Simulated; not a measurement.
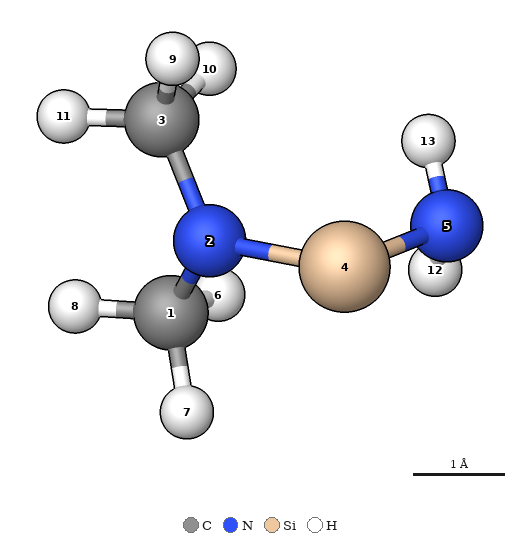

Fig. 1: The input geometry (ball-and-stick view, seen at a tilt; atoms are numbered from 1 in the order of the input). Bond lengths as drawn: C–H 1.08 to 1.13 Å, C–N 1.40 to 1.45 Å, H–N 1.00 to 1.02 Å and N–Si 1.64 to 1.76 Å.

**Geometry relaxation, with input and output: C₂H₈N₂Si (part 1 of 2)**

- system: C₂H₈N₂Si
- method: RKS PBE-D4/def2-SVP

The geometry: force-field start. Figures and captions count atoms from 1; the log counts them from 0 in places.

### The input
```yaml
crystal:
  periodic: [false, false, false]
  atoms:
    - {symbol: C, position_ang: [-1.316600, 0.429200, -0.127700]}
    - {symbol: N, position_ang: [-0.337400, -0.571000, -0.210500]}
    - {symbol: C, position_ang: [0.104100, -0.868300, 1.133900]}
    - {symbol: Si, position_ang: [0.711400, -0.802600, -1.602000]}
    - {symbol: N, position_ang: [1.695000, 0.498100, -1.471500]}
    - {symbol: H, position_ang: [-0.930900, 1.464300, 0.112000]}
    - {symbol: H, position_ang: [-1.870700, 0.578900, -1.089100]}
    - {symbol: H, position_ang: [-2.090500, 0.248400, 0.601800]}
    - {symbol: H, position_ang: [0.745500, -1.767800, 1.211000]}
    - {symbol: H, position_ang: [0.747700, -0.050000, 1.573400]}
    - {symbol: H, position_ang: [-0.711700, -1.045600, 1.853100]}
    - {symbol: H, position_ang: [1.165000, 1.369500, -1.402500]}
    - {symbol: H, position_ang: [2.109500, 0.482100, -0.567000]}
basis:
  gaussian: {orbitals: def2-SVP}
hamiltonian: {xc: pbe, dispersion: d4}
relax: {f_tol: 0.03, max_steps: 200}
```

Hardware: 4 threads of Arm Neoverse V1, 23 GiB of memory available, shared host.

Launch command:
```bash
dft run in.yaml --threads 4 --pin off --events-out ev --progress --plain --max-ram 10444MiB
```

### Log
```
Functional definition: PBE
  name "PBE"
  cite "Perdew, Burke & Ernzerhof, Phys. Rev. Lett. 77, 3865 (1996) doi:10.1103/PhysRevLett.77.3865"
  parent pbe
  parameter kappa = 0.804
  parameter beta = 0.06672455060314922
  exchange = pbe_x(kappa = kappa, mu = beta*pi^2/3)
  correlation = pbe_c(beta = beta)
1320 factors; their error is unknown
mean field evaluation 1: about -13025.6803 eV, gradient 8.8e1 eV
mean field evaluation 2: about -12958.7690 eV, gradient 1.7e2 eV
mean field evaluation 4: about -13042.6648 eV, gradient 1.6e1 eV
mean field evaluation 8: about -13043.1821 eV, gradient 1.1e-1 eV
mean field evaluation 16: about -13043.1004 eV, gradient 3.5e-3 eV
mean field -13043.10035979 eV, -479.3250972912 hartree, gradient 2.2e-5 eV, S^2 0.000000; 1 other end points of the search recorded, 0 dependent functions left out
the calculation of the forces begins
reference -13043.10039503 eV, -479.3250985865 hartree; 24, 24 occupied and 90, 90 virtual orbitals, 1320 factors
relax step   1: F+E_penalty+E_count = -13043.40351976 eV  Δ(F+E_penalty+E_count) = +0.000e0 eV  max|allowed force component| = 3.689e0 eV/Å  Δτ_max = 0.0000 Å  (45 SCF iters, accepted)
these checks for a lower state are left out or cut short: starts, cluster_reference, orbital_swaps, neighbouring_geometries, increment
1320 factors; their error is unknown
mean field evaluation 32: about -13043.6848 eV, gradient 1.0e-5 eV
mean field -13043.68475675 eV, -479.3465734835 hartree, gradient 1.0e-5 eV, S^2 0.000000; 0 other end points of the search recorded, 0 dependent functions left out
[... from here on the field's lines of each further geometry are left out, up to the last ...]
relax step   2: F+E_penalty+E_count = -13043.98037677 eV  Δ(F+E_penalty+E_count) = -5.769e-1 eV  max|allowed force component| = 1.941e0 eV/Å  Δτ_max = 0.1949 Å  (35 SCF iters, accepted)
relax step   3: F+E_penalty+E_count = -13044.20160337 eV  Δ(F+E_penalty+E_count) = -2.212e-1 eV  max|allowed force component| = 8.815e-1 eV/Å  Δτ_max = 0.1950 Å  (36 SCF iters, accepted)
relax step   4: F+E_penalty+E_count = -13044.37966511 eV  Δ(F+E_penalty+E_count) = -1.781e-1 eV  max|allowed force component| = 9.206e-1 eV/Å  Δτ_max = 0.1952 Å  (37 SCF iters, accepted)
relax step   5: F+E_penalty+E_count = -13044.62400379 eV  Δ(F+E_penalty+E_count) = -2.443e-1 eV  max|allowed force component| = 1.086e0 eV/Å  Δτ_max = 0.1962 Å  (38 SCF iters, accepted)
relax step   6: F+E_penalty+E_count = -13044.85202608 eV  Δ(F+E_penalty+E_count) = -2.280e-1 eV  max|allowed force component| = 9.144e-1 eV/Å  Δτ_max = 0.1951 Å  (31 SCF iters, accepted)
relax step   7: F+E_penalty+E_count = -13045.04371705 eV  Δ(F+E_penalty+E_count) = -1.917e-1 eV  max|allowed force component| = 7.962e-1 eV/Å  Δτ_max = 0.2000 Å  (30 SCF iters, accepted)
relax step   8: F+E_penalty+E_count = -13045.20848541 eV  Δ(F+E_penalty+E_count) = -1.648e-1 eV  max|allowed force component| = 1.094e0 eV/Å  Δτ_max = 0.1949 Å  (30 SCF iters, accepted)
relax step   9: F+E_penalty+E_count = -13045.36831734 eV  Δ(F+E_penalty+E_count) = -1.598e-1 eV  max|allowed force component| = 8.661e-1 eV/Å  Δτ_max = 0.1949 Å  (30 SCF iters, accepted)
relax step  10: F+E_penalty+E_count = -13045.51721307 eV  Δ(F+E_penalty+E_count) = -1.489e-1 eV  max|allowed force component| = 6.787e-1 eV/Å  Δτ_max = 0.2000 Å  (37 SCF iters, accepted)
relax step  11: F+E_penalty+E_count = -13045.63401773 eV  Δ(F+E_penalty+E_count) = -1.168e-1 eV  max|allowed force component| = 4.518e-1 eV/Å  Δτ_max = 0.1999 Å  (29 SCF iters, accepted)
relax step  12: F+E_penalty+E_count = -13045.69701481 eV  Δ(F+E_penalty+E_count) = -6.300e-2 eV  max|allowed force component| = 3.108e-1 eV/Å  Δτ_max = 0.1998 Å  (29 SCF iters, accepted)
relax step  13: F+E_penalty+E_count = -13045.71270833 eV  Δ(F+E_penalty+E_count) = -1.569e-2 eV  max|allowed force component| = 2.952e-1 eV/Å  Δτ_max = 0.2000 Å  (30 SCF iters, accepted)
relax step  14: F+E_penalty+E_count = -13045.73375910 eV  Δ(F+E_penalty+E_count) = -2.105e-2 eV  max|allowed force component| = 2.984e-1 eV/Å  Δτ_max = 0.2000 Å  (30 SCF iters, accepted)
relax step  15: F+E_penalty+E_count = -13045.73404968 eV  Δ(F+E_penalty+E_count) = -2.906e-4 eV  max|allowed force component| = 3.616e-1 eV/Å  Δτ_max = 0.0971 Å  (31 SCF iters, accepted)
relax step  16: F+E_penalty+E_count = -13045.74250294 eV  Δ(F+E_penalty+E_count) = -8.453e-3 eV  max|allowed force component| = 7.388e-2 eV/Å  Δτ_max = 0.0320 Å  (32 SCF iters, accepted)
relax step  17: F+E_penalty+E_count = -13045.74276201 eV  Δ(F+E_penalty+E_count) = -2.591e-4 eV  max|allowed force component| = 9.108e-2 eV/Å  Δτ_max = 0.0144 Å  (33 SCF iters, accepted)
the calculation of the forces begins
reference -13045.45454788 eV, -479.4116121079 hartree; 24, 24 occupied and 90, 90 virtual orbitals, 1320 factors
relax step  18: F+E_penalty+E_count = -13045.74322645 eV  Δ(F+E_penalty+E_count) = -4.644e-4 eV  max|allowed force component| = 1.037e-2 eV/Å  Δτ_max = 0.0174 Å  (33 SCF iters, accepted)
1320 factors; their error is unknown
mean field evaluation 160: about -13045.5369 eV, gradient 3.3e-1 eV
```

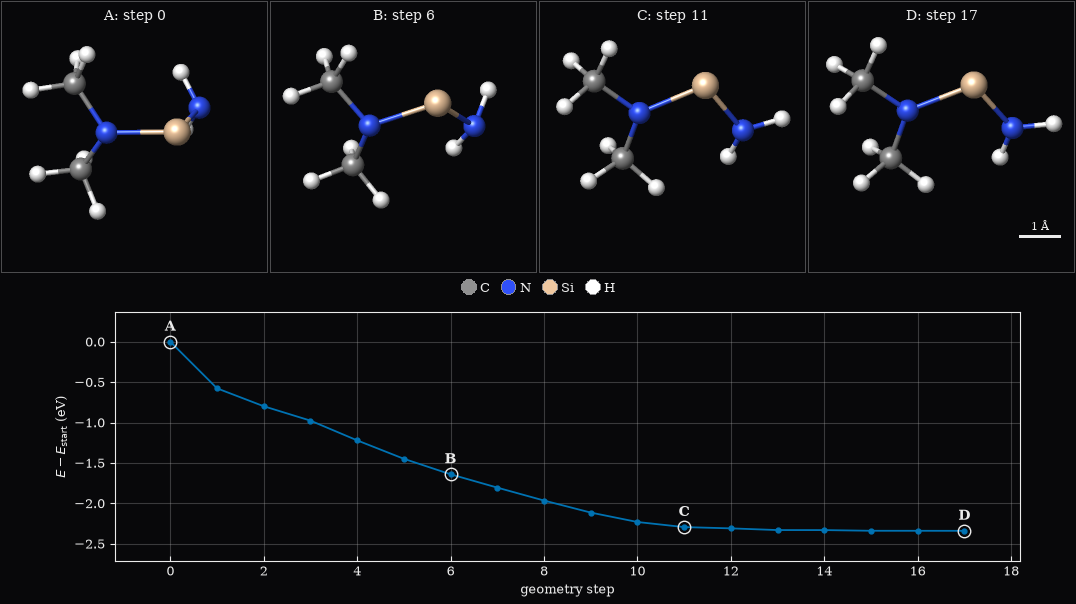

Fig. 2: Frames of the relaxation (ball-and-stick view, seen at a tilt) above the curves, on which the letters mark them (the first geometry is step 0 here and step 1 in the log).

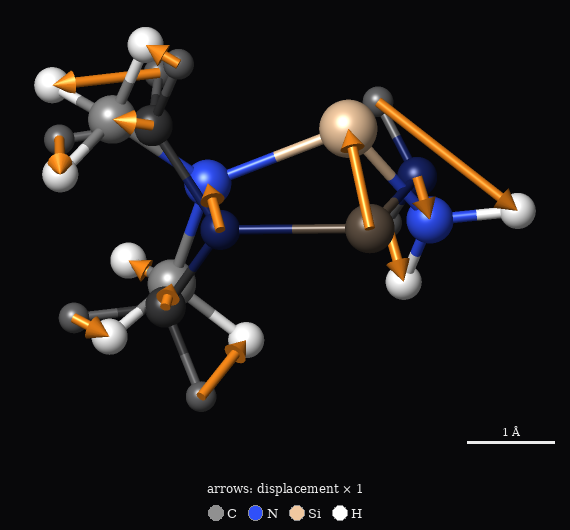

Fig. 3: Start (faint) and end (solid) with the displacements as orange arrows, at true length (ball-and-stick view, seen at a tilt). The two geometries are laid on each other by the best rigid fit. The largest move after the best rigid fit is that of H13, 2.06 Å. Largest moves by element: H 2.06 Å, Si 1.25 Å, N 0.67 Å, C 0.50 Å. Among the contacts that change: Si4–N5 1.636 → 1.746 Å, C1–N2 1.402 → 1.448 Å, C1–H8 1.079 → 1.115 Å, N5–H13 0.995 → 1.022 Å. Among the angles that change: Si4–N5–H12 111.8° → 129.8°, H12–N5–H13 99.7° → 111.3°, Si4–N5–H13 108.1° → 118.8°. After 17 geometry steps the energy has fallen by 2.340 eV. The largest force component goes from 3.7 to 0.01 eV/Å. (Atoms are counted from 1 in the order of the input.)

```
mean field -13045.45451182 eV, -479.4116107828 hartree, gradient 2.1e-5 eV, S^2 0.000000; 1 other end points of the search recorded, 0 dependent functions left out
the calculation of the forces begins
reference -13045.45454788 eV, -479.4116121079 hartree; 24, 24 occupied and 90, 90 virtual orbitals, 1320 factors
Total energy: -13045.74326251 eV, -479.4222221749 hartree
Atom 0 at    -1.008751     0.648526     0.041041 Å, force     0.006866    -0.000898     0.002031 eV/Å
Atom 1 at     0.028445    -0.336830     0.265125 Å, force     0.004412     0.003348    -0.008376 eV/Å
Atom 2 at    -0.182025    -1.138066     1.458181 Å, force    -0.010374     0.005135     0.003179 eV/Å
Atom 3 at     1.487178    -0.643703    -0.680671 Å, force    -0.000713     0.001040     0.001557 eV/Å
Atom 4 at     1.420601     0.644333    -1.856904 Å, force    -0.005481    -0.000432     0.007453 eV/Å
Atom 5 at    -0.969837     1.488759     0.775521 Å, force     0.000277    -0.001081     0.002967 eV/Å
Atom 6 at    -0.939775     1.080017    -0.977458 Å, force    -0.002520    -0.000076     0.001674 eV/Å
Atom 7 at    -2.020931     0.189064     0.128772 Å, force    -0.000947    -0.002322    -0.001416 eV/Å
Atom 8 at     0.632296    -1.885473     1.561192 Å, force     0.004073    -0.000735    -0.001266 eV/Å
Atom 9 at    -0.190824    -0.517569     2.386036 Å, force     0.001225     0.000020    -0.001743 eV/Å
Atom 10 at    -1.152151    -1.688347     1.421374 Å, force    -0.001369    -0.001863     0.000341 eV/Å
Atom 11 at     0.781962     1.443498    -1.919270 Å, force     0.001669    -0.002700    -0.001689 eV/Å
Atom 12 at     2.134213     0.680994    -2.588039 Å, force     0.002883     0.000564    -0.004712 eV/Å
Dipole moment:    -0.276760     0.354763    -0.080786 e Å
```

### Trajectory as extended XYZ (Å, eV, eV/Å), 17 of the 18 frames kept, from step=1 to step=18
```
13
Properties=species:S:1:pos:R:3:forces:R:3 step=1 energy=-13043.40352
C    -1.3166    0.4292   -0.1277   -0.4508   2.0154  -1.7261
N    -0.3374   -0.5710   -0.2105   -0.9007  -1.3196   1.9214
C     0.1041   -0.8683    1.1339    1.3040  -0.1037   0.0484
Si    0.7114   -0.8026   -1.6020   -2.0512  -3.6885  -1.0384
N     1.6950    0.4981   -1.4715    2.3187   3.3978  -1.3862
H    -0.9309    1.4643    0.1120    0.0971  -0.0094   0.1448
H    -1.8707    0.5789   -1.0891    0.1216  -0.1375  -0.0356
H    -2.0905    0.2484    0.6018   -0.7526  -0.4746   0.8762
H     0.7455   -1.7678    1.2110    0.1157  -0.2852  -0.2936
H     0.7477   -0.0500    1.5734   -0.2119   0.0343   0.0616
H    -0.7117   -1.0456    1.8531   -0.4679   0.0300   0.0206
H     1.1650    1.3695   -1.4025   -0.2424   0.6231  -0.2626
H     2.1095    0.4821   -0.5670    1.1204  -0.0820   1.6695
13
Properties=species:S:1:pos:R:3:forces:R:3 step=2 energy=-13043.98038
C    -1.3479    0.4605   -0.1198   -0.1519   1.0633  -0.5394
N    -0.3801   -0.5896   -0.1317   -0.3286  -0.3848   0.6518
C     0.0974   -0.9117    1.1949    0.3349  -0.0580   0.1377
Si    0.7062   -0.8424   -1.5253   -0.8381  -1.9297  -0.1854
N     1.7359    0.5198   -1.5610    0.9653   1.9413  -0.1515
H    -0.9463    1.4781    0.1750   -0.0195  -0.1812   0.0189
H    -1.8284    0.6107   -1.1220    0.1757  -0.1366   0.1264
H    -2.1811    0.2598    0.5786   -0.1896  -0.1933   0.2038
H     0.7588   -1.8105    1.2025   -0.0167   0.0347  -0.1631
H     0.6903   -0.0793    1.6779   -0.1093  -0.1185  -0.0666
H    -0.7422   -1.1400    1.8866   -0.1155  -0.0272   0.0376
H     1.2221    1.4206   -1.5817    0.0779   0.0359  -0.1829
H     2.2356    0.5890   -0.6592    0.2155  -0.0458   0.1127
13
Properties=species:S:1:pos:R:3:forces:R:3 step=3 energy=-13044.20160
C    -1.3305    0.5001   -0.1176   -0.1158   0.1801   0.1393
N    -0.4026   -0.6118   -0.0656   -0.0462   0.3197  -0.3396
C     0.0668   -0.9622    1.2545   -0.1765  -0.1990   0.1292
Si    0.7515   -0.9223   -1.4197    0.2331  -0.4178   0.3732
N     1.7209    0.5667   -1.6351    0.0409   0.8815   0.4124
H    -0.9096    1.4909    0.2246   -0.0423  -0.2058  -0.0412
H    -1.7334    0.6455   -1.1530    0.1608  -0.0547   0.2145
H    -2.2210    0.2888    0.5342    0.1796   0.0767  -0.1549
H     0.7353   -1.8582    1.2002   -0.0617   0.1153   0.0139
H     0.6482   -0.1391    1.7578   -0.0511  -0.1305  -0.0541
H    -0.7880   -1.2195    1.9272    0.0923  -0.0270   0.0300
H     1.1745    1.4535   -1.7236    0.2304  -0.3074  -0.0114
H     2.3083    0.7328   -0.7690   -0.4435  -0.2311  -0.7113
13
Properties=species:S:1:pos:R:3:forces:R:3 step=4 energy=-13044.37967
C    -1.2859    0.5287   -0.1173   -0.1356  -0.2001   0.2204
N    -0.3853   -0.6126   -0.0356    0.1770   0.4214  -0.6539
C     0.0188   -1.0088    1.2964   -0.1909  -0.1878   0.0537
Si    0.8695   -0.9911   -1.2964    0.4840   0.6818   0.5897
N     1.6652    0.6206   -1.7129   -0.2667   0.0585   0.5925
H    -0.8561    1.4977    0.2557    0.0094  -0.1261  -0.0282
H    -1.6360    0.6805   -1.1667    0.1336   0.0071   0.1792
H    -2.2096    0.3251    0.4928    0.2483   0.1157  -0.1717
H     0.6899   -1.9003    1.2264   -0.0638   0.0569   0.0617
H     0.5986   -0.2067    1.8276   -0.0683  -0.1001  -0.0048
H    -0.8519   -1.2766    1.9440    0.0500  -0.0240  -0.0371
H     1.0548    1.4661   -1.7736    0.2233  -0.3676   0.1189
H     2.3483    0.8424   -0.9255   -0.6004  -0.3357  -0.9206
```
